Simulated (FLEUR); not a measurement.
## Magnetic state of ErS from several starts

Does ErS prefer parallel or opposed moments?

Program: FLEUR MaX-R8.1. Level of theory: PBEsol with U = 7.5 eV on Er f; all-electron FLAPW, Dirac cores, scalar-relativistic bands. Results are calculated unless marked as measured.

### 1. The structure

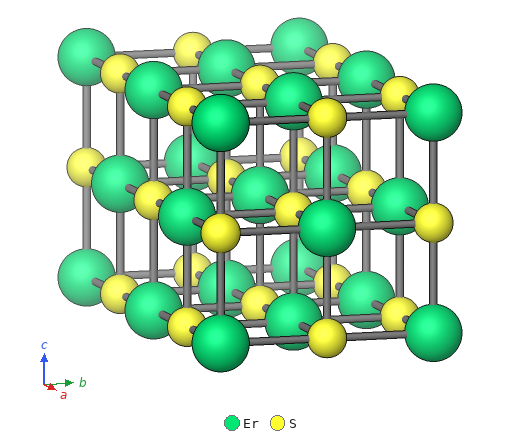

Start, viewed slightly off an axis; erbium green, sulfur yellow. 2×1×1 cells are drawn. This picture shows the conventional cell, with its axes. Some periodic images of atoms are drawn too.

### 2. Run 1 (ferro +)

The parallel start comes first: it shows whether parallel moments hold. A Hubbard U acts on the open shell, since semilocal functionals spread its electrons too much.

The file n_mmp_mat seeds the f occupations with whole cubic orbitals by Hund's first rule, so that the U acts from the first pass. inpgen writes inp.xml from crystal.txt; cutoffs, mixing, functional, smearing and local orbitals are then set in the file. The k list default-1 (kpts.xml, not shown) is a Γ-centred 8×8×8 mesh; where the ranks do not divide the number of points, some are split in two of half the weight.

File inp.xml:

```
<?xml version="1.0" encoding="UTF-8" standalone="no"?>
<fleurInput fleurInputVersion="0.39">
   <comment>
      ErS
   </comment>
   <calculationSetup>
      <cutoffs Kmax="3.79" Gmax="11.4" GmaxXC="11.4" numbands="0"/>
      <scfLoop itmax="130" minDistance="0.0001" maxIterBroyd="15" imix="Anderson" alpha="0.05" precondParam="0.0" spinf="2.0" sdNocoIR="T"/>
      <coreElectrons ctail="T" frcor="F" kcrel="0" coretail_lmax="0"/>
      <xcFunctional name="PBEs" relativisticCorrections="F"/>
      <magnetism jspins="2"/>
      <soc l_soc="F" theta="0.0" phi="0.0" spav="F"/>
      <expertModes spex="0" secvar="F"/>
      <geometryOptimization l_f="F" forcealpha="1.0" forcemix="BFGS" epsdisp="0.00001" epsforce="0.00001"/>
      <ldaU l_linMix="F" mixParam="0.05" spinf="1.0"/>
   </calculationSetup>
   <cell>
      <bzIntegration valenceElectrons="28.0" mode="hist" fermiSmearingEnergy="0.00110248">
         <kPointListSelection listName="default-1"/>
         <xi:include xmlns:xi="http://www.w3.org/2001/XInclude" href="kpts.xml"> </xi:include>
      </bzIntegration>
      <xi:include xmlns:xi="http://www.w3.org/2001/XInclude" href="sym.xml"> </xi:include>
      <bulkLattice scale="1.0">
         <bravaisMatrix>
            <row-1>    0.0000000000000000     5.1419447850365998     5.1419447850365998</row-1>
            <row-2>    5.1419447850365998     0.0000000000000000     5.1419447850365998</row-2>
            <row-3>    5.1419447850365998     5.1419447850365998     0.0000000000000000</row-3>
         </bravaisMatrix>
      </bulkLattice>
   </cell>
   <atomSpecies>
      <species name="Erbium (Er3.000" element="Er" atomicNumber="68">
         <mtSphere radius="2.8" gridPoints="925" logIncrement="0.014"/>
         <atomicCutoffs lmax="10" lnonsphr="8"/>
         <electronConfig flipSpins="F">
            <coreConfig>(1s1/2) (2s1/2) (2p1/2) (2p3/2) (3s1/2) (3p1/2) (3p3/2) (4s1/2) (3d3/2) (3d5/2) (4p1/2) (4p3/2) (4d3/2) (4d5/2)</coreConfig>
            <valenceConfig>(5s1/2) (5p1/2) (5p3/2) (6s1/2) (4f5/2) (4f7/2)</valenceConfig>
            <stateOccupation state="(4f5/2)" spinUp="3.0" spinDown="2.1428571428571"/>
            <stateOccupation state="(4f7/2)" spinUp="4.0" spinDown="2.8571428571429"/>
         </electronConfig>
         <energyParameters s="6" p="6" d="5" f="4"/>
         <ldaU l="3" U="7.5" J="0.0" l_amf="F"/>
         <lo type="SCLO" l="0" n="5" eDeriv="0"/>
         <lo type="SCLO" l="1" n="5" eDeriv="0"/>
      </species>
      <species name="Sulfur (S)" element="S" atomicNumber="16">
         <mtSphere radius="1.98" gridPoints="655" logIncrement="0.018"/>
         <atomicCutoffs lmax="8" lnonsphr="6"/>
         <electronConfig flipSpins="F">
            <coreConfig>(1s1/2) (2s1/2) (2p1/2) (2p3/2)</coreConfig>
            <valenceConfig>(3s1/2) (3p1/2) (3p3/2)</valenceConfig>
            <stateOccupation state="(3p1/2)" spinUp="0.666667" spinDown="0.666667"/>
            <stateOccupation state="(3p3/2)" spinUp="1.333333" spinDown="1.333333"/>
         </electronConfig>
         <energyParameters s="3" p="3" d="3" f="4"/>
      </species>
   </atomSpecies>
   <atomGroups>
      <atomGroup species="Erbium (Er3.000">
         <relPos label="                   1">.0000000000 .0000000000 .0000000000</relPos>
         <force calculate="T" relaxXYZ="TTT"/>
      </atomGroup>
      <atomGroup species="Sulfur (S)">
         <relPos label="                   2">1.000/2.000 1.000/2.000 1.000/2.000</relPos>
         <force calculate="T" relaxXYZ="TTT"/>
      </atomGroup>
   </atomGroups>
   <output dos="F" band="F" slice="F">
      <bandDOS minEnergy="-.5*Htr" maxEnergy="0.5*Htr" sigma="0.015" storeEVData="T"/>
      <plotting iplot="0" polar="F">
         <plot TwoD="T" vec1="  1.0  0.0  0.0" vec2="  0.0  1.0  0.0" vec3="  0.0  0.0  1.0" zero="  0.0  0.0  0.0" file="plot"/>
      </plotting>
      <moessbauerParams electricFieldGradient="F" isomerShift="F" coreHyperfine="F" valenceHyperfine="F"/>
   </output>
</fleurInput>
```

File crystal.txt:

```
ErS
&input film=F cartesian=F /
0.00000000000  2.72100000000  2.72100000000
2.72100000000  0.00000000000  2.72100000000
2.72100000000  2.72100000000  0.00000000000
1.8897261246
1.0 1.0 1.0

2
68 0.00000000000  0.00000000000  0.00000000000 : 3.000
16 0.50000000000  0.50000000000  0.50000000000

&kpt div1=8 div2=8 div3=8 gamma=T /
```

On the command line:

```bash
OMP_NUM_THREADS=1 inpgen -f crystal.txt > inpgen.log  # inp.xml is then edited as shown
OMP_NUM_THREADS=1 mpirun -n 4 fleur_MPI > fleur.log
```

Log:

```text
Welcome to FLEUR        (www.flapw.de)
      MaX-Release 8.1          (www.max-centre.eu)

 ========== k-point set info ==========
 Selected k-point list: default-1
 k-point list type: mesh
 0 x 0 x 0
 Number of k points: 32

 ------------Calculation Setup---------------------------
 Number of MPI-tasks      :            4
 Number of PE/node        :            4
 Number of OMP-threads    :            1
 k-points in parallel     :            4
 pe's per k-point         :            1
 No of k-point loops      :            8
 Eigenvalue solver        :       lapack
 Number of basis functions:          274
 Approximate size of matrices (H+S) per k-point:         0.001 GB
 --------------------------------------------------------
 Iteration:     1   Distance:      55.53270860 me/bohr^3
 Iteration:     2   Distance:      50.90124219 me/bohr^3
 Iteration:     3   Distance:      39.43967146 me/bohr^3
 Iteration:     4   Distance:      37.21864228 me/bohr^3
 Iteration:     5   Distance:      62.03980779 me/bohr^3
 Iteration:     6   Distance:      26.58716779 me/bohr^3
 Iteration:     7   Distance:      10.69051922 me/bohr^3
 Iteration:     8   Distance:       3.34100967 me/bohr^3
 Iteration:     9   Distance:       3.81779497 me/bohr^3
 Iteration:    10   Distance:       2.23506927 me/bohr^3
 Iteration:    11   Distance:       1.89661957 me/bohr^3
 Iteration:    12   Distance:       1.18747638 me/bohr^3
 Iteration:    13   Distance:       1.20768496 me/bohr^3
 Iteration:    14   Distance:       0.16378114 me/bohr^3
 Iteration:    15   Distance:       0.14279137 me/bohr^3
 Iteration:    16   Distance:       0.12846507 me/bohr^3
 Iteration:    17   Distance:       0.10462124 me/bohr^3
 Iteration:    18   Distance:       0.04857991 me/bohr^3
 Iteration:    19   Distance:       0.03556435 me/bohr^3
 Iteration:    20   Distance:       0.03127972 me/bohr^3
 Iteration:    21   Distance:       0.02301872 me/bohr^3
 Iteration:    22   Distance:       0.02349261 me/bohr^3
 Iteration:    23   Distance:       0.00281305 me/bohr^3
 Iteration:    24   Distance:       0.00116121 me/bohr^3
 Iteration:    25   Distance:       0.00111167 me/bohr^3
 Iteration:    26   Distance:       0.00007570 me/bohr^3

 ********************************************************************
 Run finished successfully
 Stop message:
   all done
 ********************************************************************

--- out.xml (last complete iteration) ---
<iteration numberForCurrentRun="   26" overallNumber="   26">
         [... left out ...]
         <bandgap value="0.0000000000" units="eV"/>
         <sumValenceSingleParticleEnergies value="-4.0943240778" units="Htr"/>
         <FermiEnergy value="0.3845610851" units="Htr"/>
         <valenceDensity>
            <mtCharges spin="1">
               <mtCharge atomType="1" total="11.6188006" s="1.0925731" p="3.0464884" d="0.4654385" f="7.0058254"/>
               <mtCharge atomType="2" total="1.9461376" s="0.6633641" p="1.2572288" d="0.0243370" f="0.0009976"/>
            </mtCharges>
            <mtCharges spin="2">
               <mtCharge atomType="1" total="8.7592780" s="1.0906754" p="3.0405400" d="0.4767146" f="4.1428929"/>
               <mtCharge atomType="2" total="1.9582829" s="0.6651346" p="1.2633525" d="0.0285685" f="0.0010408"/>
            </mtCharges>
            <spinDependentCharge spin="1" total="15.4007440" interstitial="1.8358058" mtSpheres="13.5649382"/>
            <spinDependentCharge spin="2" total="12.5992560" interstitial="1.8816951" mtSpheres="10.7175609"/>
            <totalCharge value="28.0000000000"/>
         </valenceDensity>
         [... left out ...]
         <allElectronCharges>
            <spinDependentCharge spin="1" total="43.4007440" interstitial="1.8359593" mtSpheres="41.5647847"/>
            <spinDependentCharge spin="2" total="40.5992560" interstitial="1.8818488" mtSpheres="38.7174073"/>
            <totalCharge value="83.9999999906"/>
         </allElectronCharges>
         <magneticMomentsInMTSpheres units="muBohr">
            <globalMagMoment atomType="1" vec="0.00000   0.00000   2.85952"/>
            <localMagMoment atomType="1" vec="0.00000   0.00000   2.85952"/>
            <globalMagMoment atomType="2" vec="0.00000   0.00000  -0.01215"/>
            <localMagMoment atomType="2" vec="0.00000   0.00000  -0.01215"/>
         </magneticMomentsInMTSpheres>
         <moessbauerParams unitsHFF="kG" unitsIS="e/bohr^3" unitsEFG="Htr/bohr^2">
         </moessbauerParams>
         <totalEnergy value="   -13494.2371413927" units="Htr">
            <sumOfEigenvalues value="    -8248.5548120076">
               <coreElectrons value="-8244.4604879298"/>
               <valenceElectrons value="-4.0943240778"/>
            </sumOfEigenvalues>
            <densityCoulombPotentialIntegral value="-22707.6118458954"/>
            <densityEffectivePotentialIntegral value="-23102.4811641596"/>
            <chargeDenXCDenIntegral value="-300.1281718862"/>
            <FockExchangeEnergyValence value="0.0000000000"/>
            <FockExchangeEnergyCore value="0.0000000000"/>
            <atomTypeDependentContributions atomType="1">
               <electronNucleiInteractionDifferentMTs value="16185.8752403841"/>
               <MadelungTerm value="-30.0368881004"/>
            </atomTypeDependentContributions>
            <atomTypeDependentContributions atomType="2">
               <electronNucleiInteractionDifferentMTs value="469.7387749414"/>
               <MadelungTerm value="-10.0938083694"/>
            </atomTypeDependentContributions>
            <dftUCorrection value="-1.5153130844"/>
            <tkbTimesEntropy value="0.0002037334"/>
            <freeEnergy value="-13494.2373451261"/>
            <extrapolationTo0K value="-13494.2372432594"/>
         </totalEnergy>
         <ldaUDensityMatrix>
            <densityMatrixFor spin="1" atomType="1" uIndex="1" l="3" U="7.50000000" J="0.00000000">
               (+1.00223,+0.00000) (+0.00000,+0.00000) (+0.00000,+0.00000) (+0.00000,+0.00000) (+0.00282,+0.00000) (+0.00000,+0.00000) (+0.00000,+0.00000)
               (+0.00000,+0.00000) (+0.99770,+0.00000) (+0.00000,+0.00000) (+0.00000,+0.00000) (+0.00000,+0.00000) (+0.00089,+0.00000) (+0.00000,+0.00000)
               (+0.00000,+0.00000) (+0.00000,+0.00000) (+1.00077,+0.00000) (+0.00000,+0.00000) (+0.00000,+0.00000) (+0.00000,+0.00000) (+0.00282,+0.00000)
               (+0.00000,+0.00000) (+0.00000,+0.00000) (+0.00000,+0.00000) (+1.00442,+0.00000) (+0.00000,+0.00000) (+0.00000,+0.00000) (+0.00000,+0.00000)
               (+0.00282,+0.00000) (+0.00000,+0.00000) (+0.00000,+0.00000) (+0.00000,+0.00000) (+1.00077,+0.00000) (+0.00000,+0.00000) (+0.00000,+0.00000)
               (+0.00000,+0.00000) (+0.00089,+0.00000) (+0.00000,+0.00000) (+0.00000,+0.00000) (+0.00000,+0.00000) (+0.99770,+0.00000) (+0.00000,+0.00000)
               (+0.00000,+0.00000) (+0.00000,+0.00000) (+0.00282,+0.00000) (+0.00000,+0.00000) (+0.00000,+0.00000) (+0.00000,+0.00000) (+1.00223,+0.00000)
            </densityMatrixFor>
            <densityMatrixFor spin="2" atomType="1" uIndex="1" l="3" U="7.50000000" J="0.00000000">
               (+0.40632,+0.00000) (+0.00000,+0.00000) (+0.00000,+0.00000) (+0.00000,+0.00000) (-0.45788,+0.00000) (+0.00000,+0.00000) (+0.00000,+0.00000)
               (+0.00000,+0.00000) (+0.99654,+0.00000) (+0.00000,+0.00000) (+0.00000,+0.00000) (+0.00000,+0.00000) (+0.00090,+0.00000) (+0.00000,+0.00000)
               (+0.00000,+0.00000) (+0.00000,+0.00000) (+0.64277,+0.00000) (+0.00000,+0.00000) (+0.00000,+0.00000) (+0.00000,+0.00000) (-0.45788,+0.00000)
               (+0.00000,+0.00000) (+0.00000,+0.00000) (+0.00000,+0.00000) (+0.05165,+0.00000) (+0.00000,+0.00000) (+0.00000,+0.00000) (+0.00000,+0.00000)
               (-0.45788,+0.00000) (+0.00000,+0.00000) (+0.00000,+0.00000) (+0.00000,+0.00000) (+0.64277,+0.00000) (+0.00000,+0.00000) (+0.00000,+0.00000)
               (+0.00000,+0.00000) (+0.00090,+0.00000) (+0.00000,+0.00000) (+0.00000,+0.00000) (+0.00000,+0.00000) (+0.99654,+0.00000) (+0.00000,+0.00000)
               (+0.00000,+0.00000) (+0.00000,+0.00000) (-0.45788,+0.00000) (+0.00000,+0.00000) (+0.00000,+0.00000) (+0.00000,+0.00000) (+0.40632,+0.00000)
            </densityMatrixFor>
         </ldaUDensityMatrix>
         <ldaUDensityMatrixConvergence>
            <distance spin="1" distance="0.000000"/>
            <distance spin="2" distance="0.000003"/>
         </ldaUDensityMatrixConvergence>
         <densityConvergence units="me/bohr^3">
            <chargeDensity spin="1" distance="0.0000414707"/>
            <chargeDensity spin="2" distance="0.0000582529"/>
            <overallChargeDensity distance="0.0000670535"/>
            <spinDensity distance="0.0000756985"/>
         </densityConvergence>
      </iteration>
```

The job ended after 15 s (4 MPI ranks of Intel Xeon 6975P-C (Granite Rapids), shared host; peak memory 0.25 GiB; 58 s of CPU time).

Spin moment in the muffin-tin sphere by atom:

```csv
atom,spin moment in the muffin-tin sphere (μB)
Er1,2.86
S2,-0.01
```

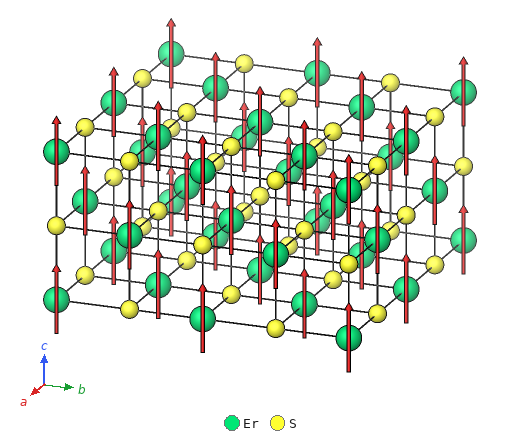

Spin moment in the muffin-tin sphere as arrows, the longest 2.86 μB. Up and down stand for the sign. Arrows give size and sign along the axis of quantisation, drawn up and down the page. 2×2×1 conventional cells are drawn. Some periodic images of atoms are drawn too.

This step gave:

```yaml
free_energy: -367196.9045 eV
program_s_band_gap_on_this_mesh_in_a_metal_only_a_level_spacing: 0 eV
magnetization: 2.801 μB
final_state: ferromagnetic
```

After 26 cycles the largest moment stands at 2.86 μB.

### 3. Start 2: antiferro q=(0,0,1/2) +-

Another pattern of signs weighs the neighbour shells otherwise.

This order needs a doubled cell of 4 atoms. The mesh is halved along the doubled vector, so that both cells sample the same points. The k list default-1 (kpts.xml, not shown) is a Γ-centred 8×8×4 mesh.

inp.xml, as its differences from that of step 2:

```diff
@@ -17,3 +17,3 @@
    <cell>
-      <bzIntegration valenceElectrons="28.0" mode="hist" fermiSmearingEnergy="0.00110248">
+      <bzIntegration valenceElectrons="56.0" mode="hist" fermiSmearingEnergy="0.00110248">
          <kPointListSelection listName="default-1"/>
@@ -26,3 +26,3 @@
             <row-2>    5.1419447850365998     0.0000000000000000     5.1419447850365998</row-2>
-            <row-3>    5.1419447850365998     5.1419447850365998     0.0000000000000000</row-3>
+            <row-3>   10.2838895700731996    10.2838895700731996     0.0000000000000000</row-3>
          </bravaisMatrix>
@@ -39,2 +39,16 @@
             <stateOccupation state="(4f7/2)" spinUp="4.0" spinDown="2.8571428571429"/>
+         </electronConfig>
+         <energyParameters s="6" p="6" d="5" f="4"/>
+         <ldaU l="3" U="7.5" J="0.0" l_amf="F"/>
+         <lo type="SCLO" l="0" n="5" eDeriv="0"/>
+         <lo type="SCLO" l="1" n="5" eDeriv="0"/>
+      </species>
+      <species name="Erbium (Er-3.000" element="Er" atomicNumber="68">
+         <mtSphere radius="2.8" gridPoints="925" logIncrement="0.014"/>
+         <atomicCutoffs lmax="10" lnonsphr="8"/>
+         <electronConfig flipSpins="F">
+            <coreConfig>(1s1/2) (2s1/2) (2p1/2) (2p3/2) (3s1/2) (3p1/2) (3p3/2) (4s1/2) (3d3/2) (3d5/2) (4p1/2) (4p3/2) (4d3/2) (4d5/2)</coreConfig>
+            <valenceConfig>(5s1/2) (5p1/2) (5p3/2) (6s1/2) (4f5/2) (4f7/2)</valenceConfig>
+            <stateOccupation state="(4f5/2)" spinUp="2.1428571428571" spinDown="3.0"/>
+            <stateOccupation state="(4f7/2)" spinUp="2.8571428571429" spinDown="4.0"/>
          </electronConfig>
@@ -62,4 +76,9 @@
       </atomGroup>
+      <atomGroup species="Erbium (Er-3.000">
+         <relPos label="                   2">.0000000000 .0000000000 1.000/2.000</relPos>
+         <force calculate="T" relaxXYZ="TTT"/>
+      </atomGroup>
       <atomGroup species="Sulfur (S)">
-         <relPos label="                   2">1.000/2.000 1.000/2.000 1.000/2.000</relPos>
+         <relPos label="                   3">1.000/2.000 1.000/2.000 1.000/4.000</relPos>
+         <relPos label="                   4">1.000/2.000 1.000/2.000 -1.000/4.000</relPos>
          <force calculate="T" relaxXYZ="TTT"/>
```

File crystal.txt:

```
ErS
&input film=F cartesian=F /
0.00000000000  2.72100000000  2.72100000000
2.72100000000  0.00000000000  2.72100000000
5.44200000000  5.44200000000  0.00000000000
1.8897261246
1.0 1.0 1.0

4
68 0.00000000000  0.00000000000  0.00000000000 : 3.000
68 0.00000000000  0.00000000000  0.50000000000 : -3.000
16 0.50000000000  0.50000000000  0.25000000000
16 0.50000000000  0.50000000000  0.75000000000

&kpt div1=8 div2=8 div3=4 gamma=T /
```

Log:

```text
[banner, memory and clock lines left out]
Welcome to FLEUR        (www.flapw.de)
      MaX-Release 8.1          (www.max-centre.eu)

 ========== k-point set info ==========
 Selected k-point list: default-1
 k-point list type: mesh
 0 x 0 x 0
 Number of k points: 80

 [... set-up left out ...]
 Iteration:     1   Distance:      55.53793986 me/bohr^3
 Iteration:     2   Distance:      50.89074547 me/bohr^3
 Iteration:     3   Distance:      39.51206204 me/bohr^3
 Iteration:     4   Distance:      37.83194164 me/bohr^3
 Iteration:     5   Distance:      63.19820257 me/bohr^3
 Iteration:     6   Distance:      28.29954242 me/bohr^3
 Iteration:     7   Distance:      29.41332499 me/bohr^3
 Iteration:     8   Distance:      14.43098560 me/bohr^3
[... lines left out ...]
[... 110 iterations left out ...]
[... lines left out ...]
 Iteration:   125   Distance:       0.22790309 me/bohr^3
 Iteration:   126   Distance:       0.22306209 me/bohr^3
 Iteration:   127   Distance:       0.22639240 me/bohr^3
 Iteration:   128   Distance:       0.20679045 me/bohr^3
 Iteration:   129   Distance:       0.16941771 me/bohr^3
 Iteration:   130   Distance:       0.17768615 me/bohr^3

 ********************************************************************
 Run finished successfully
 Stop message:
   all done
 ********************************************************************

--- out.xml (last complete iteration) ---
<iteration numberForCurrentRun="  130" overallNumber="  130">
         [... left out ...]
         <bandgap value="0.0111386616" units="eV"/>
         <sumValenceSingleParticleEnergies value="-8.2602049355" units="Htr"/>
         <FermiEnergy value="0.3842669078" units="Htr"/>
         [... left out ...]
         <magneticMomentsInMTSpheres units="muBohr">
            <globalMagMoment atomType="1" vec="0.00000   0.00000   2.94462"/>
            <globalMagMoment atomType="2" vec="0.00000   0.00000  -2.94419"/>
            <globalMagMoment atomType="3" vec="0.00000   0.00000   0.00000"/>
         </magneticMomentsInMTSpheres>
         [... left out ...]
         <totalEnergy value="   -26988.4745940583" units="Htr">
            <sumOfEigenvalues value="   -16497.4056290198">
               <coreElectrons value="-16489.1454240843"/>
               <valenceElectrons value="-8.2602049355"/>
            </sumOfEigenvalues>
         [... left out ...]
            <freeEnergy value="-26988.4749252191"/>
            <extrapolationTo0K value="-26988.4747596387"/>
         </totalEnergy>
         [... left out ...]
         <ldaUDensityMatrixConvergence>
            <distance spin="1" distance="0.020844"/>
            <distance spin="2" distance="0.020017"/>
         </ldaUDensityMatrixConvergence>
         <densityConvergence units="me/bohr^3">
            <chargeDensity spin="1" distance="0.1236970683"/>
            <chargeDensity spin="2" distance="0.1197309424"/>
            <overallChargeDensity distance="0.1664348496"/>
            <spinDensity distance="0.1776861485"/>
         </densityConvergence>
      </iteration>
```

The job ended after 7.6 min (4 MPI ranks; peak memory 0.5 GiB).

The run stopped without converging, so none of its numbers is a property of the system.

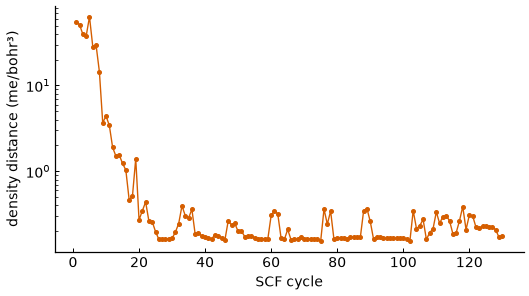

Distance of input and output densities by cycle.

After 130 cycles the density distance stands at 0.18 me/bohr³, above the threshold of 0.0001.

(Continued in part 2 of 3.)

[Logs and program files are shortened in this print: banners, set-up blocks, solver, clock and traceback lines can be left out without a mark of their own.]

[Logs are printed without paths, hosts, clocks, repeated set-up lines and the standing remarks that a program may print on its own settings, such as how far it seeks lower states.]

[Hosts, paths, dates, database ids (printed as entryN), source tags and the programs' standing remarks are cut or masked in the printed files.]

[Where a cell is said to come from a database of computed structures, the database is the Materials Project.]
